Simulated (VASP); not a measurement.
# Core-hole spectrum of NiO2, part 3 of 5

What does the core hole do to the absorption edge in NiO2? The cell has space group P-3m1, a computed entry that need not be the common form of this compound. The start is a computed cell from the Materials Project.

VASP 6.6.1, plane waves and PAW; the level of theory is named at each step.

Still holding for the runs below: The magnetic state follows from one typed start and may not be the lowest.

So far: Starting point; Supercell without a hole.

### Step 3. K edge, Wyckoff site O d, full hole

This step: supercell core-hole method, LDA, full hole, spin-polarised from an antiferromagnetic start, DFT+U (Ni d 5 eV); plane waves and PAW (O, Ni, O) (VASP 6.6.1).

One core electron is taken from the first atom, which POSCAR lists as a species of its own, and NELECT stays that of the neutral valence shell, so the cell is charged against a background. NBANDS covers the range above the edge. The first density still holds the charge taken from the core, which is what the BRMIX lines of the log report.

The input, INCAR:

```
SYSTEM = NiO2
PREC = Accurate
ENCUT = 400
EDIFF = 1E-06
NELM = 100
ISMEAR = 0
SIGMA = 0.05
LREAL = .FALSE.
ALGO = Normal
GGA = CA
NBANDS = 120
ISPIN = 2
MAGMOM = 0 2 2 -2 -2 0 0 0 0 0 0 0
LDAU = .TRUE.
LDAUTYPE = 2
LDAUL = -1 2 -1
LDAUU = 0 5 0
LDAUJ = 0 0 0
LDAUPRINT = 1
LASPH = .TRUE.
LMAXMIX = 4
LWAVE = .FALSE.
LCHARG = .FALSE.
KPAR = 4
ICORELEVEL = 2
CLNT = 1
CLN = 1
CLL = 0
CLZ = 1
CH_LSPEC = .TRUE.
CH_NEDOS = 1500
CH_SIGMA = 0.5
NELECT = 88
```

The input, POSCAR:

```
NiO2
1.0
   -1.3993909325      2.4238161948      4.6182730000
    1.3993909325     -2.4238161948      4.6182730000
    5.5975637300      0.0000000000      0.0000000000
O Ni O
1 4 7
Direct
    0.9803138333      0.3136471667      0.6666666666
    0.7500000000      0.7500000000      0.5000000000
    0.2500000000      0.2500000000      0.0000000000
    0.2500000000      0.2500000000      0.5000000000
    0.7500000000      0.7500000000      0.0000000000
    0.4803138334      0.8136471666      0.1666666667
    0.4803138334      0.8136471667      0.6666666666
    0.9803138334      0.3136471667      0.1666666666
    0.5196861666      0.1863528334      0.3333333333
    0.0196861666      0.6863528334      0.8333333334
    0.0196861666      0.6863528334      0.3333333333
    0.5196861666      0.1863528333      0.8333333333
```

The input, KPOINTS:

```
Automatic mesh
0
Gamma
4 4 3
0 0 0
```

Potentials, in the order of the species: O, Ni and O (PBE family, release 64).

On the command line:

```
mpirun -np 8 vasp_std
```

Log:

```text
[banner, memory and clock lines left out]
running    8 mpi-ranks, on    1 nodes
 distrk:  each k-point on    2 cores,    4 groups
 distr:  one band on    1 cores,    2 groups

 POSCAR found type information on POSCAR O NiO
 POSCAR found :  3 types and      12 ions
|                                                                             |
|           W    W    AA    RRRRR   N    N  II  N    N   GGGG   !!!           |
|           W    W   A  A   R    R  NN   N  II  NN   N  G    G  !!!           |
|           W    W  A    A  R    R  N N  N  II  N N  N  G       !!!           |
|           W WW W  AAAAAA  RRRRR   N  N N  II  N  N N  G  GGG   !            |
|           WW  WW  A    A  R   R   N   NN  II  N   NN  G    G                |
|           W    W  A    A  R    R  N    N  II  N    N   GGGG   !!!           |
|                                                                             |
|     For optimal performance we recommend to set                             |
|       NCORE = 2 up to number-of-cores-per-socket                            |
|     NCORE specifies how many cores store one orbital (NPAR=cpu/NCORE).      |
|     This setting can greatly improve the performance of VASP for DFT.       |
|     The default, NCORE=1 might be grossly inefficient on modern             |
|     multi-core architectures or massively parallel machines. Do your        |
|     Unfortunately you need to use the default for GW and RPA                |
|     calculations (for HF NCORE is supported but not extensively tested      |
|     yet).                                                                   |
|                                                                             |

 [... a notice as in an earlier step ...]

 LDA part: xc-table for (Slater(with rela. corr.)+CA(PZ))
 , standard interpolation
 [... a notice as in an earlier step ...]

 POSCAR, INCAR and KPOINTS ok, starting setup
 FFT: planning ... GRIDC
 FFT: planning ... GRID_SOFT
 FFT: planning ... GRID
 WAVECAR not read
 entering main loop
       N       E                     dE             d eps       ncg     rms          rms(c)
DAV:   1     0.687300791646E+03    0.68730E+03   -0.26292E+04 12624   0.746E+02
DAV:   2    -0.120390933075E+03   -0.80769E+03   -0.68740E+03 12528   0.238E+02
DAV:   3    -0.243864851226E+03   -0.12347E+03   -0.11440E+03 13968   0.991E+01
DAV:   4    -0.248340647955E+03   -0.44758E+01   -0.44393E+01 14376   0.197E+01
DAV:   5    -0.248382376876E+03   -0.41729E-01   -0.41714E-01 17040   0.179E+00BRMIX: very serious problems
 the old and the new charge density differ
 old charge density:    89.00000 new   88.00001
BRMIX: very serious problems
 the old and the new charge density differ
 old charge density:    89.00000 new   88.00001
BRMIX: very serious problems
 the old and the new charge density differ
 old charge density:    89.00000 new   88.00001
BRMIX: very serious problems
 the old and the new charge density differ
 old charge density:    89.00000 new   88.00001
    0.764E+01
DAV:   6    -0.254560804730E+03   -0.61784E+01   -0.83835E+01 17152   0.137E+02    0.124E+02
DAV:   7    -0.211267679028E+03    0.43293E+02   -0.39400E+01 14920   0.819E+01    0.336E+01
DAV:   8    -0.213057354043E+03   -0.17897E+01   -0.17712E+01 15320   0.340E+01    0.196E+01
DAV:   9    -0.212719502272E+03    0.33785E+00   -0.11181E+01 14496   0.281E+01    0.137E+01
DAV:  10    -0.212938483333E+03   -0.21898E+00   -0.27113E+00 14544   0.191E+01    0.840E+00
DAV:  11    -0.213489764137E+03   -0.55128E+00   -0.11040E+00 14104   0.712E+00    0.628E+00
DAV:  12    -0.213834198133E+03   -0.34443E+00   -0.46239E-01 14904   0.637E+00    0.362E+00
DAV:  13    -0.213995303601E+03   -0.16111E+00   -0.39564E-01 15464   0.464E+00    0.206E+00
DAV:  14    -0.214001757573E+03   -0.64540E-02   -0.21411E-01 15920   0.308E+00    0.875E-01
DAV:  15    -0.214013906075E+03   -0.12149E-01   -0.88472E-02 14440   0.179E+00    0.571E-01
DAV:  16    -0.214015241222E+03   -0.13351E-02   -0.13364E-02 14512   0.110E+00    0.472E-01
DAV:  17    -0.214016171462E+03   -0.93024E-03   -0.47263E-03 14352   0.634E-01    0.283E-01
DAV:  18    -0.214016819349E+03   -0.64789E-03   -0.20025E-03 15304   0.243E-01    0.156E-01
DAV:  19    -0.214017194297E+03   -0.37495E-03   -0.92476E-04 15312   0.200E-01    0.109E-01
DAV:  20    -0.214017340543E+03   -0.14625E-03   -0.56967E-04 15880   0.123E-01    0.575E-02
DAV:  21    -0.214017465127E+03   -0.12458E-03   -0.32538E-04 16184   0.880E-02    0.440E-02
DAV:  22    -0.214017546717E+03   -0.81590E-04   -0.24221E-04 16656   0.829E-02    0.285E-02
DAV:  23    -0.214017583609E+03   -0.36892E-04   -0.14160E-04 16432   0.656E-02    0.217E-02
DAV:  24    -0.214017600679E+03   -0.17070E-04   -0.84995E-05 15776   0.524E-02    0.131E-02
DAV:  25    -0.214017609736E+03   -0.90571E-05   -0.47258E-05 16048   0.294E-02    0.861E-03
DAV:  26    -0.214017613704E+03   -0.39679E-05   -0.21514E-05 15552   0.196E-02    0.608E-03
DAV:  27    -0.214017615256E+03   -0.15517E-05   -0.98067E-06 14672   0.129E-02    0.414E-03
DAV:  28    -0.214017615760E+03   -0.50407E-06   -0.32454E-06 11696   0.624E-03
   1 F= -.21401762E+03 E0= -.21401762E+03  d E =-.887547E-16  mag=    -0.0000
 Starting Core_Hole_Spec
 Ending Core_Hole_Spec
```

Elapsed: 1.7 min, on 8 MPI ranks of AMD EPYC 9R45, shared host; peak memory 2.3 GiB; 14 min of CPU time.

Parts of OUTCAR (step 3):

```text
NELECT = 88

 ion  position               nearest neighbor table
   1  0.980  0.314  0.667-   4 1.88   2 1.88   3 1.88
   2  0.750  0.750  0.500-   7 1.88   6 1.88  11 1.88   1 1.88  10 1.88   9 1.88   5 2.80   5 2.80
                             3 2.80   4 2.80   4 2.80   3 2.80
   3  0.250  0.250  0.000-   8 1.88  12 1.88   9 1.88   1 1.88  10 1.88   6 1.88   4 2.80   4 2.80
                             2 2.80   5 2.80   5 2.80   2 2.80
   4  0.250  0.250  0.500-  12 1.88   7 1.88   1 1.88   9 1.88   8 1.88  11 1.88   3 2.80   3 2.80
                             2 2.80   5 2.80   2 2.80   5 2.80
   5  0.750  0.750  0.000-  10 1.88   8 1.88  12 1.88  11 1.88   6 1.88   7 1.88   2 2.80   2 2.80
                             3 2.80   4 2.80   3 2.80   4 2.80
   6  0.480  0.814  0.167-   2 1.88   5 1.88   3 1.88
   7  0.480  0.814  0.667-   2 1.88   4 1.88   5 1.88
   8  0.980  0.314  0.167-   3 1.88   5 1.88   4 1.88
   9  0.520  0.186  0.333-   3 1.88   4 1.88   2 1.88
  10  0.020  0.686  0.833-   5 1.88   2 1.88   3 1.88
  11  0.020  0.686  0.333-   5 1.88   2 1.88   4 1.88
  12  0.520  0.186  0.833-   4 1.88   3 1.88   5 1.88

The static configuration has the point symmetry C_1h.

 Found     26 irreducible k-points:

   k-points           NKPTS =     26   k-points in BZ     NKDIM =     26   number of bands    NBANDS=    120

atom =   2  type =  2  l = 2

 onsite density matrix

spin component  1

  0.8484 -0.0001 -0.0001 -0.1721  0.0000
 -0.0001  0.7237  0.0132 -0.0005 -0.2013
 -0.0001  0.0132  0.9857 -0.0002  0.0091
 -0.1721 -0.0005 -0.0002  0.7772 -0.0002
  0.0000 -0.2013  0.0091 -0.0002  0.8386

spin component  2

  0.8484 -0.0001 -0.0001 -0.1721  0.0000
 -0.0001  0.7237  0.0132 -0.0004 -0.2013
 -0.0001  0.0132  0.9857 -0.0002  0.0091
 -0.1721 -0.0004 -0.0002  0.7772 -0.0002
  0.0000 -0.2013  0.0091 -0.0002  0.8386

 occupancies and eigenvectors

  o =  0.5712  v =  0.0000  0.0000  0.0000  0.0000  0.0000 -0.0032 -0.7977  0.0386 -0.0049 -0.6018      0.0000  0.0000  0.0000  0.0000  0.0000  0.0000  0.0000  0.0000  0.0000  0.0000
  o =  0.5712  v = -0.0036 -0.7977  0.0385 -0.0055 -0.6018  0.0000  0.0000  0.0000  0.0000  0.0000      0.0000  0.0000  0.0000  0.0000  0.0000  0.0000  0.0000  0.0000  0.0000  0.0000
  o =  0.6371  v =  0.0000  0.0000  0.0000  0.0000  0.0000  0.6314 -0.0045  0.0009  0.7754 -0.0038      0.0000  0.0000  0.0000  0.0000  0.0000  0.0000  0.0000  0.0000  0.0000  0.0000
  o =  0.6371  v =  0.6314 -0.0050  0.0009  0.7754 -0.0042  0.0000  0.0000  0.0000  0.0000  0.0000      0.0000  0.0000  0.0000  0.0000  0.0000  0.0000  0.0000  0.0000  0.0000  0.0000
  o =  0.9862  v = -0.0106 -0.0665  0.9862  0.0078  0.1513  0.0000  0.0000  0.0000  0.0000  0.0000      0.0000  0.0000  0.0000  0.0000  0.0000  0.0000  0.0000  0.0000  0.0000  0.0000
  o =  0.9862  v =  0.0000  0.0000  0.0000  0.0000  0.0000 -0.0116 -0.0670  0.9860  0.0087  0.1520      0.0000  0.0000  0.0000  0.0000  0.0000  0.0000  0.0000  0.0000  0.0000  0.0000
  o =  0.9886  v =  0.7753  0.0025  0.0137 -0.6314 -0.0014  0.0000  0.0000  0.0000  0.0000  0.0000      0.0000  0.0000  0.0000  0.0000  0.0000  0.0000  0.0000  0.0000  0.0000  0.0000
  o =  0.9886  v =  0.0000  0.0000  0.0000  0.0000  0.0000  0.7753  0.0029  0.0152 -0.6314 -0.0019      0.0000  0.0000  0.0000  0.0000  0.0000  0.0000  0.0000  0.0000  0.0000  0.0000
  o =  0.9906  v =  0.0040 -0.5994 -0.1607 -0.0027  0.7841  0.0000  0.0000  0.0000  0.0000  0.0000      0.0000  0.0000  0.0000  0.0000  0.0000  0.0000  0.0000  0.0000  0.0000  0.0000
  o =  0.9906  v =  0.0000  0.0000  0.0000  0.0000  0.0000  0.0047 -0.5993 -0.1615 -0.0032  0.7840      0.0000  0.0000  0.0000  0.0000  0.0000  0.0000  0.0000  0.0000  0.0000  0.0000

atom =   3  type =  2  l = 2

 onsite density matrix

spin component  1

  0.8412 -0.0126 -0.0076 -0.1943 -0.0043
 -0.0126  0.7629 -0.0064 -0.0232 -0.1799
 -0.0076 -0.0064  0.9860 -0.0111 -0.0044
 -0.1943 -0.0232 -0.0111  0.7363 -0.0127
 -0.0043 -0.1799 -0.0044 -0.0127  0.8460

spin component  2

  0.8412 -0.0126 -0.0076 -0.1944 -0.0043
 -0.0126  0.7629 -0.0064 -0.0232 -0.1799
 -0.0076 -0.0064  0.9860 -0.0111 -0.0044
 -0.1944 -0.0232 -0.0111  0.7362 -0.0127
 -0.0043 -0.1799 -0.0044 -0.0127  0.8460

 occupancies and eigenvectors

  o =  0.5703  v =  0.0000  0.0000  0.0000  0.0000  0.0000  0.5201  0.4000  0.0374  0.6908  0.3014      0.0000  0.0000  0.0000  0.0000  0.0000  0.0000  0.0000  0.0000  0.0000  0.0000
  o =  0.5703  v =  0.5199  0.4005  0.0374  0.6905  0.3018  0.0000  0.0000  0.0000  0.0000  0.0000      0.0000  0.0000  0.0000  0.0000  0.0000  0.0000  0.0000  0.0000  0.0000  0.0000
  o =  0.6360  v =  0.0000  0.0000  0.0000  0.0000  0.0000 -0.3161  0.6716 -0.0002 -0.3890  0.5457      0.0000  0.0000  0.0000  0.0000  0.0000  0.0000  0.0000  0.0000  0.0000  0.0000
  o =  0.6361  v = -0.3164  0.6713 -0.0003 -0.3895  0.5455  0.0000  0.0000  0.0000  0.0000  0.0000      0.0000  0.0000  0.0000  0.0000  0.0000  0.0000  0.0000  0.0000  0.0000  0.0000
  o =  0.9864  v =  0.1311 -0.0390 -0.9855 -0.0585  0.0819  0.0000  0.0000  0.0000  0.0000  0.0000      0.0000  0.0000  0.0000  0.0000  0.0000  0.0000  0.0000  0.0000  0.0000  0.0000
  o =  0.9865  v =  0.0000  0.0000  0.0000  0.0000  0.0000  0.1322 -0.0387 -0.9853 -0.0593  0.0815      0.0000  0.0000  0.0000  0.0000  0.0000  0.0000  0.0000  0.0000  0.0000  0.0000
[...]
0.0001  0.0002  0.9771  0.0002  0.0001
 -0.1802  0.0003  0.0002  0.7563  0.0001
 -0.0000 -0.1805  0.0001  0.0001  0.8439

spin component  2

  0.8441  0.0001  0.0001 -0.1802 -0.0000
  0.0001  0.7557  0.0002  0.0003 -0.1805
  0.0001  0.0002  0.9771  0.0002  0.0001
 -0.1802  0.0003  0.0002  0.7562  0.0001
 -0.0000 -0.1805  0.0001  0.0001  0.8439

 occupancies and eigenvectors

  o =  0.6139  v =  0.0000  0.0000  0.0000  0.0000  0.0000  0.2146 -0.7375  0.0003  0.2737 -0.5789      0.0000  0.0000  0.0000  0.0000  0.0000  0.0000  0.0000  0.0000  0.0000  0.0000
  o =  0.6140  v = -0.2325  0.7286 -0.0003 -0.2965  0.5719  0.0000  0.0000  0.0000  0.0000  0.0000      0.0000  0.0000  0.0000  0.0000  0.0000  0.0000  0.0000  0.0000  0.0000  0.0000
  o =  0.6148  v =  0.0000  0.0000  0.0000  0.0000  0.0000 -0.5793 -0.2734  0.0007 -0.7372 -0.2150      0.0000  0.0000  0.0000  0.0000  0.0000  0.0000  0.0000  0.0000  0.0000  0.0000
  o =  0.6148  v =  0.5723  0.2962 -0.0007  0.7283  0.2330  0.0000  0.0000  0.0000  0.0000  0.0000      0.0000  0.0000  0.0000  0.0000  0.0000  0.0000  0.0000  0.0000  0.0000  0.0000
  o =  0.9771  v = -0.0016 -0.0000 -1.0000  0.0005 -0.0009  0.0000  0.0000  0.0000  0.0000  0.0000      0.0000  0.0000  0.0000  0.0000  0.0000  0.0000  0.0000  0.0000  0.0000  0.0000
  o =  0.9771  v =  0.0000  0.0000  0.0000  0.0000  0.0000  0.0025  0.0005  1.0000 -0.0013  0.0003      0.0000  0.0000  0.0000  0.0000  0.0000  0.0000  0.0000  0.0000  0.0000  0.0000
  o =  0.9856  v =  0.6105 -0.3893 -0.0017 -0.4799  0.4954  0.0000  0.0000  0.0000  0.0000  0.0000      0.0000  0.0000  0.0000  0.0000  0.0000  0.0000  0.0000  0.0000  0.0000  0.0000
  o =  0.9856  v =  0.0000  0.0000  0.0000  0.0000  0.0000 -0.5759  0.4205  0.0020  0.4527 -0.5352      0.0000  0.0000  0.0000  0.0000  0.0000  0.0000  0.0000  0.0000  0.0000  0.0000
  o =  0.9857  v =  0.4957  0.4794 -0.0005 -0.3890 -0.6109  0.0000  0.0000  0.0000  0.0000  0.0000      0.0000  0.0000  0.0000  0.0000  0.0000  0.0000  0.0000  0.0000  0.0000  0.0000
  o =  0.9857  v =  0.0000  0.0000  0.0000  0.0000  0.0000  0.5354  0.4522 -0.0019 -0.4203 -0.5763      0.0000  0.0000  0.0000  0.0000  0.0000  0.0000  0.0000  0.0000  0.0000  0.0000

 the core state eigenenergies are
   1-  1s   -569.1526
   2-  1s  -8203.7863  2s   -973.8149  2p   -836.6935  3s   -101.8521  3p    -62.1740

   3-  1s  -8203.8218  2s   -973.8494  2p   -836.7282  3s   -101.8791  3p    -62.2003

   4-  1s  -8203.7860  2s   -973.8146  2p   -836.6932  3s   -101.8520  3p    -62.1740

   5-  1s  -8203.4366  2s   -973.4931  2p   -836.3700  3s   -101.4715  3p    -61.7909

   6-  1s   -504.4476
   7-  1s   -504.4334
   8-  1s   -504.4484
   9-  1s   -505.6489
  10-  1s   -504.3652
  11-  1s   -504.3571
  12-  1s   -504.3662

 E-fermi :   1.8240

 spin component 1
 k-point     1 :       0.0000    0.0000    0.0000
  band No.  band energies     occupation
    ...
     40       0.4175      1.00000
     41       0.4627      1.00000
     42       0.8423      1.00000
     43       0.9030      1.00000
     44       1.2628      1.00000
     45       2.7079      0.00000
     46       3.1390      0.00000
     47       3.1399      0.00000
     48       3.5062      0.00000
     49       3.5365      0.00000
    ...

 k-point     2 :       0.2500    0.0000    0.0000
  band No.  band energies     occupation
    ...
     40       0.4518      1.00000
     41       0.6373      1.00000
     42       0.7810      1.00000
     43       0.8449      1.00000
     44       1.3587      1.00000
     45       2.6707      0.00000
     46       2.9259      0.00000
     47       3.0693      0.00000
     48       3.3657      0.00000
     49       3.4943      0.00000
    ...

 k-point     3 :       0.5000    0.0000    0.0000
  band No.  band energies     occupation
    ...
     40       0.6479      1.00000
     41       0.7502      1.00000
     42       0.8876      1.00000
     43       1.0097      1.00000
     44       1.1427      1.00000
     45       2.5894      0.00000
     46       2.6684      0.00000
     47       2.9602      0.00000
     48       3.2076      0.00000
     49       3.3551      0.00000
    ...

 k-point     4 :       0.0000    0.2500    0.0000
  band No.  band energies     occupation
    ...
     40       0.5989      1.00000
     41       0.7302      1.00000
     42       0.8418      1.00000
     43       0.8810      1.00000
     44       1.3998      1.00000
     45       2.5675      0.00000
     46       2.9121      0.00000
     47       3.0537      0.00000
     48       3.2385      0.00000
     49       3.4891      0.00000
    ...

  Total      -32.1289445    -32.1740823    -29.5464729     -0.0204393      0.0059858      0.0062239
  in kB     -410.7699957   -411.3470843   -377.7529807     -0.2613180      0.0765291      0.0795731
  external PRESSURE =    -399.9566869 kB  Pullay stress =       0.0000000 kB

 POSITION                                       TOTAL-FORCE (eV/Angst)
 -----------------------------------------------------------------------------------
      2.79878      1.61588      5.97587         0.000785      0.002228     -0.045696
      2.79878      0.00000      6.92741        -0.004255     -1.334014      0.464025
      0.00000      0.00000      2.30914         1.156472      0.666781      0.461759
      2.79878      0.00000      2.30914        -1.158393      0.662662      0.463493
      0.00000      0.00000      6.92741         0.002951      0.001095      0.081515
      1.39939     -0.80794      5.97587         0.084907     -0.041490      1.201482
      4.19817     -0.80794      5.97587        -0.087423     -0.047843      1.204577
     -0.00000      1.61588      5.97587         0.004989      0.096817      1.201284
      1.39939      0.80794      3.26068        -0.007020     -0.004409     -1.792821
      5.59756     -1.61588      3.26068         0.036612     -0.015761     -1.080048
      2.79878     -1.61588      3.26068        -0.035464     -0.022829     -1.079814
      4.19817      0.80794      3.26068         0.005838      0.036763     -1.079758
 -----------------------------------------------------------------------------------
    total drift:                               -0.000068      0.000147     -0.000007

  FREE ENERGIE OF THE ION-ELECTRON SYSTEM (eV)
  ---------------------------------------------------
  free  energy   TOTEN  =      -214.0176157596 eV

  energy  without entropy=     -214.0176157596  energy(sigma->0) =     -214.01761576

[... 6 parts as in an earlier step ...]

[... 8 further parts left out ...]
```

Numbers from this step:

- free energy (TOTEN): -214.0176 eV
- Fermi energy: 1.824 eV

The imaginary dielectric function times 10^5 has structure finer than the step of the table below, so its rows give means over 2 eV, whole bins alone (the curve runs from 512 to 557 eV). Peaks (eV: height): xx 517.6: 76.7, 531.6: 51.3, 553.3: 24.4; yy 517.7: 76.7, 531.6: 51.3, 537.5: 15.2, 554.3: 20.7; zz 517.3: 55.1, 531.3: 52.5, 534.7: 24.5, 543.5: 18.8.

Smoothed further by a Gaussian, to a width of roughly 1 to 1.2 eV in all; heights scale with one over the cell volume; the energy axis is the program's own, and the fall at its high end is where NBANDS ends. Table of imaginary dielectric function times 10^5 by photon energy; means over each step:

| photon energy (eV) | xx | yy | zz |
| --- | --- | --- | --- |
| 514 | 0.00513 | 0.00593 | 0.0343 |
| 516 | 7.46 | 7.22 | 10.9 |
| 518 | 46.7 | 46.8 | 28.0 |
| 520 | 0.555 | 0.539 | 0.128 |
| 522 | 0 | 0 | 0 |
| 524 | 0.191 | 0.219 | 0.175 |
| 526 | 4.22 | 4.41 | 3.54 |
| 528 | 21.9 | 21.9 | 16.6 |
| 530 | 39.7 | 39.2 | 28.0 |
| 532 | 42.6 | 43.0 | 34.7 |
| 534 | 13.1 | 12.9 | 21.4 |
| 536 | 8.34 | 8.30 | 13.5 |
| 538 | 10.1 | 10.3 | 5.38 |
| 540 | 8.19 | 7.99 | 5.23 |
| 542 | 6.30 | 6.23 | 11.7 |
| 544 | 5.08 | 5.43 | 15.9 |
| 546 | 6.24 | 5.78 | 10.2 |
| 548 | 5.45 | 5.58 | 8.96 |
| 550 | 9.59 | 9.34 | 11.3 |
| 552 | 15.5 | 16.6 | 8.33 |
| 554 | 21.8 | 19.6 | 9.25 |
| 556 | 2.97 | 3.22 | 1.57 |

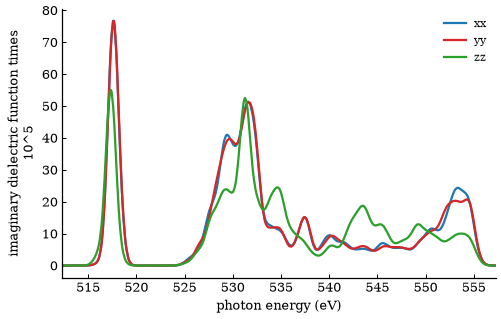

Imaginary dielectric function times 10^5, plotted against photon energy.

The smoothed xx curve reaches a tenth of its top at about 516 eV.

[end of part 3 of 5]

[Lines on the potential files, build, host, timing and source positions are cut from VASP's logs without a mark.]

[Logs are printed without paths, hosts, clocks, repeated set-up lines and the standing remarks that a program may print on its own settings, such as how far it seeks lower states.]

[Hosts, paths, dates, database ids (printed as entryN), source tags and the programs' standing remarks are cut or masked in the printed files.]
